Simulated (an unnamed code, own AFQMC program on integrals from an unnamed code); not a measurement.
**BO (quartet): AFQMC on the coupled-cluster ladder at distance B1–O2 = 1.403 Å, 6-31G**

Aim: compute BO (quartet) with auxiliary-field quantum Monte Carlo on the same integrals as coupled cluster, and set the energies side by side.

The runs use the unnamed code, Gaussian basis, and an in-house AFQMC program on its integrals; all values are calculated; 6-31G, frozen cores.

The runs, in order: Full CI; PBE (unrestricted); r2SCAN (unrestricted); PBE0 (unrestricted); B3LYP (unrestricted); wB97M-V (unrestricted); CCSD(T) on UHF; B2PLYP (unrestricted); Full CI; Full CI (sextet); CCSDT(Q) on UHF; CCSDTQ on UHF; Phaseless AFQMC, single-determinant trial on UHF; Free-projection AFQMC, CISD trial on UHF; Phaseless AFQMC, CISD trial on UHF.

3 further runs of the same task are left out: 3 that didn't finish.

### 1 The system

The geometry derives from a PBE0/def2-TZVP stationary point (not a proven minimum). One bond is set to the value named and the two fragments are kept rigid.

2 atoms, charge 0, spin multiplicity 4.

Atoms are counted from 1 here; the program's logs count them from 0.

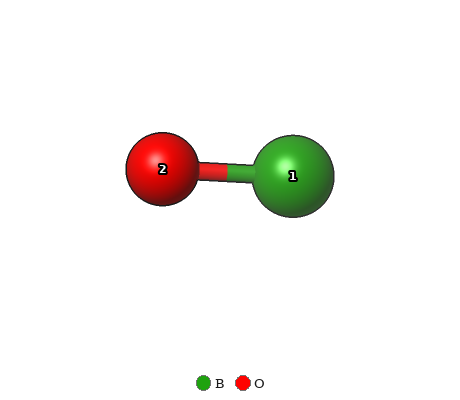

The geometry (boron green, oxygen red); atoms are numbered from 1 in the order of the file.

### 2 Full CI

The input, in.yaml:

```yaml
crystal:
  periodic: [false, false, false]
  atoms:
    - {symbol: B, position_ang: [0.000000, 0.000000, 0.000000]}
    - {symbol: O, position_ang: [0.000000, 0.000000, 1.403204]}
basis:
  gaussian: {orbitals: 6-31G}
magnetization: {spin_polarized: false, initial_magnetization: 3}
correlation: {method: fci, electrons: outside_noble_gas}
```

Launch:

```bash
$ dft run in.yaml --threads 1 --pin off --events-out ev --progress --plain --max-ram 16896MiB --backend cuda --devices 0, --max-vram 18GiB
```

Standard output:

```text
Functional definition: HF
  name "HF"
  cite "Fock, Z. Phys. 61, 126 (1930) doi:10.1007/BF01340294"
  parent pbe
  exchange = exact_x
  correlation = 0
342 factors; integrals over basis functions are off by at most 9.8e-8 eV
mean field evaluation 1: about -2701.3757 eV, gradient 1.0e1 eV
mean field evaluation 2: about -2701.3804 eV, gradient 1.0e1 eV
mean field evaluation 4: about -2702.6346 eV, gradient 8.7e-1 eV
mean field evaluation 8: about -2702.6462 eV, gradient 1.2e-4 eV
mean field evaluation 16: about -2703.0172 eV, gradient 8.0e-1 eV
mean field evaluation 32: about -2702.6462 eV, gradient 2.2e-6 eV
mean field evaluation 64: about -2703.1012 eV, gradient 2.2e-5 eV
mean field evaluation 96: about -2702.1299 eV, gradient 1.1e1 eV
mean field evaluation 128: about -2703.0146 eV, gradient 3.2e0 eV
mean field -2703.10117526 eV, -99.3371359629 hartree, gradient 2.4e-6 eV, S^2 3.750000; 12 other end points of the search recorded, 0 dependent functions left out
mean field evaluation 160: about -2703.1355 eV, gradient 2.8e-1 eV
determinant -2703.10117526 eV, -99.3371359629 hartree, with singles and doubles -2706.34662988 eV, -99.4564042204 hartree
determinant -2702.64618565 eV, -99.3204154032 hartree, with singles and doubles -2705.78718912 eV, -99.4358451518 hartree
2 core orbitals not correlated: weight in the atoms' cores, before any rotation towards them, 1.000 or more for the frozen orbitals, at most 0.000 for the correlated occupied ones
reference -2703.10117526 eV, -99.3371359629 hartree; 6, 3 occupied and 10, 13 virtual orbitals, 342 factors
state -2706.79359966 eV, -99.4728300570 hartree
Total energy: -2706.79359966 eV, -99.4728300570 hartree
```

Run time: 16 s. Hardware: 1 × NVIDIA H100 80GB HBM3 with 1 thread of AMD EPYC 7R13 (Zen 3), shared host; peak host memory 1.5 GiB.

From the report: 1,120,064 determinants, symmetry A1.

### 3 PBE (unrestricted)

The input, in.yaml:

```yaml
crystal:
  periodic: [false, false, false]
  atoms:
    - {symbol: B, position_ang: [0.000000, 0.000000, 0.000000]}
    - {symbol: O, position_ang: [0.000000, 0.000000, 1.403204]}
basis:
  gaussian: {orbitals: 6-31G}
magnetization: {spin_polarized: true, initial_magnetization: 3}
hamiltonian: {xc: {name: PBE}}
output: {orbitals: {seedname: orbitals}}
```

Launch:

```bash
$ dft run in.yaml --threads 1 --pin off --events-out ev --progress --plain --max-ram 5632MiB --backend cpu
```

Standard output:

```text
Functional definition: PBE
  name "PBE"
  cite "Perdew, Burke & Ernzerhof, Phys. Rev. Lett. 77, 3865 (1996) doi:10.1103/PhysRevLett.77.3865"
  parent pbe
  parameter kappa = 0.804
  parameter beta = 0.06672455060314922
  exchange = pbe_x(kappa = kappa, mu = beta*pi^2/3)
  correlation = pbe_c(beta = beta)
201 factors; integrals over basis functions are off by at most 1.3e-4 eV
mean field evaluation 1: about -2710.8425 eV, gradient 1.4e1 eV
mean field evaluation 2: about -2704.7128 eV, gradient 3.9e1 eV
mean field evaluation 4: about -2712.1374 eV, gradient 1.6e0 eV
mean field evaluation 8: about -2712.1488 eV, gradient 3.7e-2 eV
mean field evaluation 16: about -2710.8425 eV, gradient 1.4e1 eV
mean field evaluation 32: about -2711.5497 eV, gradient 2.3e0 eV
mean field -2712.14876499 eV, -99.6696287528 hartree, gradient 2.1e-5 eV, S^2 3.752625; 5 other end points of the search recorded, 0 dependent functions left out
reference -2712.14878444 eV, -99.6696294679 hartree; 8, 5 occupied and 10, 13 virtual orbitals, 201 factors
Total energy: -2712.14878444 eV, -99.6696294679 hartree
```

Wall time 0.54 s (1 thread of AMD EPYC 7R13 (Zen 3), shared host); peak memory 1.5 GiB.

From the report: ⟨S²⟩ of the determinant 3.753 (pure quartet: 3.75).

### 4 r2SCAN (unrestricted)

Edit in.yaml of step 3 so:

```diff
@@ -8,3 +8,2 @@
 magnetization: {spin_polarized: true, initial_magnetization: 3}
-hamiltonian: {xc: {name: PBE}}
-output: {orbitals: {seedname: orbitals}}
+hamiltonian: {xc: {name: r2SCAN}}
```

Launched as before.

Standard output, shortened:

```text
Functional definition: r2SCAN
  name "r2SCAN"
  cite "Furness, Kaplan, Ning, Perdew & Sun, J. Phys. Chem. Lett. 11, 8208 (2020) doi:10.1021/acs.jpclett.0c02405"
  cite "Furness, Kaplan, Ning, Perdew & Sun, J. Phys. Chem. Lett. 11, 9248 (2020) doi:10.1021/acs.jpclett.0c03077"
  parent r2scan
[...]
201 factors; integrals over basis functions are off by at most 1.3e-4 eV
[...]
mean field -2714.18227836 eV, -99.7443589910 hartree, gradient 1.7e-5 eV, S^2 3.753112; 5 other end points of the search recorded, 0 dependent functions left out
reference -2714.18228401 eV, -99.7443591986 hartree; 8, 5 occupied and 10, 13 virtual orbitals, 201 factors
Total energy: -2714.18228401 eV, -99.7443591986 hartree
```

Run time: 1.5 s. Hardware: 1 thread of AMD EPYC 7R13 (Zen 3), shared host; peak memory 1.5 GiB.

From the report: ⟨S²⟩ of the determinant 3.753 (pure quartet: 3.75).

### 5 PBE0 (unrestricted)

Edit in.yaml of step 4 so:

```diff
@@ -8,2 +8,3 @@
 magnetization: {spin_polarized: true, initial_magnetization: 3}
-hamiltonian: {xc: {name: r2SCAN}}
+hamiltonian: {xc: {name: PBE0}}
+output: {orbitals: {seedname: orbitals}}
```

Same command.

Standard output, shortened:

```text
Functional definition: PBE0
  name "PBE0"
  cite "Adamo & Barone, J. Chem. Phys. 110, 6158 (1999) doi:10.1063/1.478522"
  cite "Perdew, Burke & Ernzerhof, Phys. Rev. Lett. 77, 3865 (1996) doi:10.1103/PhysRevLett.77.3865"
  parent pbe
[...]
201 factors; integrals over basis functions are off by at most 1.3e-4 eV
[...]
mean field -2712.35137249 eV, -99.6770744412 hartree, gradient 1.1e-5 eV, S^2 3.752292; 3 other end points of the search recorded, 0 dependent functions left out
reference -2712.35138718 eV, -99.6770749810 hartree; 8, 5 occupied and 10, 13 virtual orbitals, 201 factors
Total energy: -2712.35138718 eV, -99.6770749810 hartree
```

Run time: 0.48 s. Hardware: 1 thread of AMD EPYC 7R13 (Zen 3), shared host; peak memory 1.5 GiB.

From the report: ⟨S²⟩ of the determinant 3.752 (pure quartet: 3.75).

### 6 B3LYP (unrestricted)

Edit in.yaml of step 5 so:

```diff
@@ -8,3 +8,2 @@
 magnetization: {spin_polarized: true, initial_magnetization: 3}
-hamiltonian: {xc: {name: PBE0}}
-output: {orbitals: {seedname: orbitals}}
+hamiltonian: {xc: {name: B3LYP}}
```

Launched as before.

Standard output, shortened:

```text
Functional definition: B3LYP
  name "B3LYP"
  cite "Stephens, Devlin, Chabalowski & Frisch, J. Phys. Chem. 98, 11623 (1994) doi:10.1021/j100096a001"
  cite "Becke, Phys. Rev. A 38, 3098 (1988) doi:10.1103/PhysRevA.38.3098"
  cite "Lee, Yang & Parr, Phys. Rev. B 37, 785 (1988) doi:10.1103/PhysRevB.37.785"
  cite "Vosko, Wilk & Nusair, Can. J. Phys. 58, 1200 (1980) doi:10.1139/p80-159"
[...]
201 factors; integrals over basis functions are off by at most 1.3e-4 eV
[...]
mean field -2715.44965598 eV, -99.7909342594 hartree, gradient 2.3e-5 eV, S^2 3.751289; 3 other end points of the search recorded, 0 dependent functions left out
reference -2715.44979085 eV, -99.7909392158 hartree; 8, 5 occupied and 10, 13 virtual orbitals, 201 factors
Total energy: -2715.44979085 eV, -99.7909392158 hartree
```

Run time: 0.51 s. Hardware: 1 thread of AMD EPYC 7R13 (Zen 3), shared host; peak memory 1.5 GiB.

From the report: ⟨S²⟩ of the determinant 3.751 (pure quartet: 3.75).

### 7 wB97M-V (unrestricted)

Edit in.yaml of step 6 so:

```diff
@@ -8,2 +8,3 @@
 magnetization: {spin_polarized: true, initial_magnetization: 3}
-hamiltonian: {xc: {name: B3LYP}}
+hamiltonian: {xc: {name: wB97M-V}}
+output: {orbitals: {seedname: orbitals}}
```

Launched as before.

Standard output, shortened:

```text
Functional definition: wB97M-V
  name "wB97M-V"
  cite "Mardirossian & Head-Gordon, J. Chem. Phys. 144, 214110 (2016) doi:10.1063/1.4952647"
  cite "Becke, J. Chem. Phys. 107, 8554 (1997) doi:10.1063/1.475007"
  cite "Vydrov & Van Voorhis, J. Chem. Phys. 133, 244103 (2010) doi:10.1063/1.3521275"
  # Of w^i u^j: cxij and so on, Table III.
[...]
  gx(w, u) = 1 - cx + cx01*u + cx10*w
  gss(w, u) = css00 + css04*u^4 + css10*w + css20*w^2 + css43*w^4*u^3
  gos(w, u) = cos00 + cos10*w + (cos20 + cos21*u)*w^2 + (cos60 + cos61*u)*w^6
[...]
      + integral(e_c_pw_mod_opposite_spin*gos(b97_w_opposite, b97_u_opposite)) + vv10(b, c)
201 factors; integrals over basis functions are off by at most 1.3e-4 eV
78 factors; integrals over basis functions are off by at most 9.3e-6 eV
[...]
mean field -2714.31633933 eV, -99.7492856409 hartree, gradient 4.0e-5 eV, S^2 3.751539; 3 other end points of the search recorded, 0 dependent functions left out
reference -2714.31635853 eV, -99.7492863464 hartree; 8, 5 occupied and 10, 13 virtual orbitals, 201 factors
Total energy: -2714.31635853 eV, -99.7492863464 hartree
```

It took 2.9 s on 1 thread of AMD EPYC 7R13 (Zen 3), shared host; peak memory 1.5 GiB.

From the report: ⟨S²⟩ of the determinant 3.752 (pure quartet: 3.75).

### 8 CCSD(T) on UHF

Edit in.yaml of step 7 so:

```diff
@@ -8,3 +8,2 @@
 magnetization: {spin_polarized: true, initial_magnetization: 3}
-hamiltonian: {xc: {name: wB97M-V}}
-output: {orbitals: {seedname: orbitals}}
+correlation: {method: ccsd_t, electrons: outside_noble_gas, hamiltonian_folder: ham}
```

Launch:

```bash
$ dft run in.yaml --threads 1 --pin off --events-out ev --progress --plain --max-ram 16896MiB --backend cuda --devices 0, --max-vram 18GiB
```

Standard output, shortened:

```text
Functional definition: HF
  name "HF"
  cite "Fock, Z. Phys. 61, 126 (1930) doi:10.1007/BF01340294"
  parent pbe
[...]
201 factors; integrals over basis functions are off by at most 1.3e-4 eV
[...]
mean field -2703.13781140 eV, -99.3384823162 hartree, gradient 1.4e-6 eV, S^2 3.752795; 12 other end points of the search recorded, 0 dependent functions left out
determinant -2703.13781140 eV, -99.3384823162 hartree, with singles and doubles -2706.34748051 eV, -99.4564354806 hartree
determinant -2702.70427219 eV, -99.3225500441 hartree, with singles and doubles -2705.78875420 eV, -99.4359026672 hartree
determinant -2700.36010143 eV, -99.2364033577 hartree, with singles and doubles -2703.55285080 eV, -99.3537347329 hartree
2 core orbitals not correlated: weight in the atoms' cores, before any rotation towards them, 1.000 or more for the frozen orbitals, at most 0.000 for the correlated occupied ones
reference -2703.13781140 eV, -99.3384823162 hartree; 6, 3 occupied and 10, 13 virtual orbitals, 201 factors
second order -2.83528062 eV of doubles, -0.00000000 eV of singles
cycle   1  -3.21399705 eV  change   -4.3e-3 eV  update   8.1e-3
[...]
cycle  10  -3.26440808 eV  change    6.7e-6 eV  update   6.8e-6
perturbative correction -0.14682134 eV, -0.0053955849 hartree
Total energy: -2706.54904082 eV, -99.4638426852 hartree
```

It took 6 s on 1 × NVIDIA H100 80GB HBM3 with 1 thread of AMD EPYC 7R13 (Zen 3), shared host; peak host memory 1.5 GiB.

From the report: ⟨S²⟩ of the determinant 3.753 (pure quartet: 3.75); correlation -3.4112 eV; T1 0.025; largest double amplitude 0.23.

This run also writes the integrals to the folder ham.

### 9 B2PLYP (unrestricted)

Edit in.yaml of step 8 so:

```diff
@@ -8,2 +8,3 @@
 magnetization: {spin_polarized: true, initial_magnetization: 3}
-correlation: {method: ccsd_t, electrons: outside_noble_gas, hamiltonian_folder: ham}
+hamiltonian: {xc: {name: B2PLYP}}
+correlation: {electrons: outside_noble_gas}
```

Launch:

```bash
$ dft run in.yaml --threads 1 --pin off --events-out ev --progress --plain --max-ram 5632MiB --backend cpu
```

Standard output, shortened:

```text
Functional definition: B2PLYP
  name "B2PLYP"
  cite "Grimme, J. Chem. Phys. 124, 034108 (2006) doi:10.1063/1.2148954"
  cite "Becke, Phys. Rev. A 38, 3098 (1988) doi:10.1103/PhysRevA.38.3098"
  cite "Lee, Yang & Parr, Phys. Rev. B 37, 785 (1988) doi:10.1103/PhysRevB.37.785"
[...]
201 factors; integrals over basis functions are off by at most 1.3e-4 eV
[...]
mean field -2711.36925157 eV, -99.6409821632 hartree, gradient 2.7e-6 eV, S^2 3.751729; 4 other end points of the search recorded, 0 dependent functions left out
2 core orbitals not correlated: weight in the atoms' cores, before any rotation towards them, 1.000 or more for the frozen orbitals, at most 0.000 for the correlated occupied ones
reference -2711.36933672 eV, -99.6409852922 hartree; 6, 3 occupied and 10, 13 virtual orbitals, 201 factors
second order -3.66792143 eV of doubles, -0.00000000 eV of singles
Total energy: -2712.35967550 eV, -99.6773795713 hartree
```

It took 0.6 s on 1 thread of AMD EPYC 7R13 (Zen 3), shared host; peak memory 1.5 GiB.

From the report: ⟨S²⟩ of the determinant 3.752 (pure quartet: 3.75).

### 10 Full CI

The input, in.yaml:

```yaml
hamiltonian:
  integrals:
    folder: ../ham
correlation: {method: fci}
```

Launch:

```bash
$ dft run in.yaml --threads 1 --pin off --events-out ev --progress --plain --max-ram 16896MiB --backend cuda --devices 0, --max-vram 18GiB
```

Standard output:

```text
Functional definition: HF
  name "HF"
  cite "Fock, Z. Phys. 61, 126 (1930) doi:10.1007/BF01340294"
  parent pbe
  exchange = exact_x
  correlation = 0
reference -2703.13781140 eV, -99.3384823162 hartree; 6, 3 occupied and 10, 13 virtual orbitals, 201 factors
state -2706.79398586 eV, -99.4728442495 hartree
Total energy: -2706.79398586 eV, -99.4728442495 hartree
```

It took 2.1 s on 1 × NVIDIA H100 80GB HBM3 with 1 thread of AMD EPYC 7R13 (Zen 3), shared host; peak host memory 1.5 GiB.

From the report: 1,120,064 determinants.

### 11 Full CI (sextet)

The input, in.yaml:

```yaml
crystal:
  periodic: [false, false, false]
  atoms:
    - {symbol: B, position_ang: [0.000000, 0.000000, 0.000000]}
    - {symbol: O, position_ang: [0.000000, 0.000000, 1.403204]}
basis:
  gaussian: {orbitals: 6-31G}
magnetization: {spin_polarized: false, initial_magnetization: 5}
correlation: {method: fci, electrons: outside_noble_gas}
```

Launched as before.

Standard output:

```text
Functional definition: HF
  name "HF"
  cite "Fock, Z. Phys. 61, 126 (1930) doi:10.1007/BF01340294"
  parent pbe
  exchange = exact_x
  correlation = 0
342 factors; integrals over basis functions are off by at most 9.8e-8 eV
mean field evaluation 1: about -2694.0961 eV, gradient 2.8e1 eV
mean field evaluation 2: about -2694.1022 eV, gradient 2.8e1 eV
mean field evaluation 4: about -2698.2763 eV, gradient 2.2e0 eV
mean field evaluation 8: about -2698.3142 eV, gradient 7.5e-2 eV
mean field evaluation 16: about -2696.0553 eV, gradient 8.0e-5 eV
mean field -2698.31421327 eV, -99.1612183546 hartree, gradient 9.2e-6 eV, S^2 8.750000; 3 other end points of the search recorded, 0 dependent functions left out
mean field evaluation 32: about -2697.5464 eV, gradient 1.0e1 eV
2 core orbitals not correlated: weight in the atoms' cores, before any rotation towards them, 1.000 or more for the frozen orbitals, at most 0.000 for the correlated occupied ones
reference -2698.31421327 eV, -99.1612183546 hartree; 7, 2 occupied and 9, 14 virtual orbitals, 342 factors
state -2700.38380289 eV, -99.2372743702 hartree
Total energy: -2700.38380289 eV, -99.2372743702 hartree
```

It took 2.8 s on 1 × NVIDIA H100 80GB HBM3 with 1 thread of AMD EPYC 7R13 (Zen 3), shared host; peak host memory 1.5 GiB.

From the report: 344,256 determinants, symmetry A1.

### 12 CCSDT(Q) on UHF

The input, in.yaml:

```yaml
crystal:
  periodic: [false, false, false]
  atoms:
    - {symbol: B, position_ang: [0.000000, 0.000000, 0.000000]}
    - {symbol: O, position_ang: [0.000000, 0.000000, 1.403204]}
basis:
  gaussian: {orbitals: 6-31G}
magnetization: {spin_polarized: true, initial_magnetization: 3}
correlation: {method: ccsdt_q, electrons: outside_noble_gas}
```

The command is unchanged.

Standard output, shortened:

```text
Functional definition: HF
  name "HF"
  cite "Fock, Z. Phys. 61, 126 (1930) doi:10.1007/BF01340294"
  parent pbe
[...]
342 factors; integrals over basis functions are off by at most 9.8e-8 eV
[...]
mean field -2703.13790509 eV, -99.3384857595 hartree, gradient 1.9e-6 eV, S^2 3.752795; 13 other end points of the search recorded, 0 dependent functions left out
determinant -2703.13790509 eV, -99.3384857595 hartree, with singles and doubles -2706.34760762 eV, -99.4564401519 hartree
determinant -2702.70437766 eV, -99.3225539201 hartree, with singles and doubles -2705.78889665 eV, -99.4359079023 hartree
determinant -2700.36022484 eV, -99.2364078930 hartree, with singles and doubles -2703.55301312 eV, -99.3537406980 hartree
2 core orbitals not correlated: weight in the atoms' cores, before any rotation towards them, 1.000 or more for the frozen orbitals, at most 0.000 for the correlated occupied ones
reference -2703.13790509 eV, -99.3384857595 hartree; 6, 3 occupied and 10, 13 virtual orbitals, 342 factors
second order -2.83533155 eV of doubles, -0.00000000 eV of singles
cycle   1  -2.97697321 eV  change   -1.4e-1 eV  update   6.9e-2
[...]
cycle  26  -3.63865528 eV  change    4.7e-7 eV  update   3.6e-7
perturbative correction -0.02668668 eV, -0.0009807175 hartree
WARN: these amplitudes may be one of several solutions (largest doubles amplitude 0.89, level shift 0.00 eV)
Total energy: -2706.80324706 eV, -99.4731845923 hartree
```

Run time: 8 s. Hardware: 1 × NVIDIA H100 80GB HBM3 with 1 thread of AMD EPYC 7R13 (Zen 3), shared host; peak host memory 1.5 GiB.

From the report: ⟨S²⟩ of the determinant 3.753 (pure quartet: 3.75); correlation -3.6653 eV; T1 0.031; largest double amplitude 0.89. The report flags that the cluster equations may have other roots.

### 13 CCSDTQ on UHF

Edit in.yaml of step 12 so:

```diff
@@ -8,2 +8,2 @@
 magnetization: {spin_polarized: true, initial_magnetization: 3}
-correlation: {method: ccsdt_q, electrons: outside_noble_gas}
+correlation: {method: ccsdtq, electrons: outside_noble_gas}
```

Same command.

Standard output, shortened:

```text
Functional definition: HF
  name "HF"
  cite "Fock, Z. Phys. 61, 126 (1930) doi:10.1007/BF01340294"
  parent pbe
[...]
342 factors; integrals over basis functions are off by at most 9.8e-8 eV
[...]
mean field -2703.13790509 eV, -99.3384857595 hartree, gradient 1.9e-6 eV, S^2 3.752795; 13 other end points of the search recorded, 0 dependent functions left out
determinant -2703.13790509 eV, -99.3384857595 hartree, with singles and doubles -2706.34760762 eV, -99.4564401519 hartree
determinant -2702.70437766 eV, -99.3225539201 hartree, with singles and doubles -2705.78889665 eV, -99.4359079023 hartree
determinant -2700.36022484 eV, -99.2364078930 hartree, with singles and doubles -2703.55301312 eV, -99.3537406980 hartree
2 core orbitals not correlated: weight in the atoms' cores, before any rotation towards them, 1.000 or more for the frozen orbitals, at most 0.000 for the correlated occupied ones
reference -2703.13790509 eV, -99.3384857595 hartree; 6, 3 occupied and 10, 13 virtual orbitals, 342 factors
second order -2.83533155 eV of doubles, -0.00000000 eV of singles
cycle   1  -2.97697394 eV  change   -1.4e-1 eV  update   6.9e-2
[...]
cycle  30  -3.65406797 eV  change    3.0e-7 eV  update   7.2e-7
WARN: these amplitudes may be one of several solutions (largest doubles amplitude 0.92, level shift 0.00 eV)
Total energy: -2706.79197306 eV, -99.4727702805 hartree
```

Wall time 32 s (1 × NVIDIA H100 80GB HBM3 with 1 thread of AMD EPYC 7R13 (Zen 3), shared host); peak host memory 1.5 GiB.

From the report: ⟨S²⟩ of the determinant 3.753 (pure quartet: 3.75); correlation -3.6541 eV; T1 0.031; largest double amplitude 0.92. The report flags that the cluster equations may have other roots.

(Part 1 of 2 ends here.)
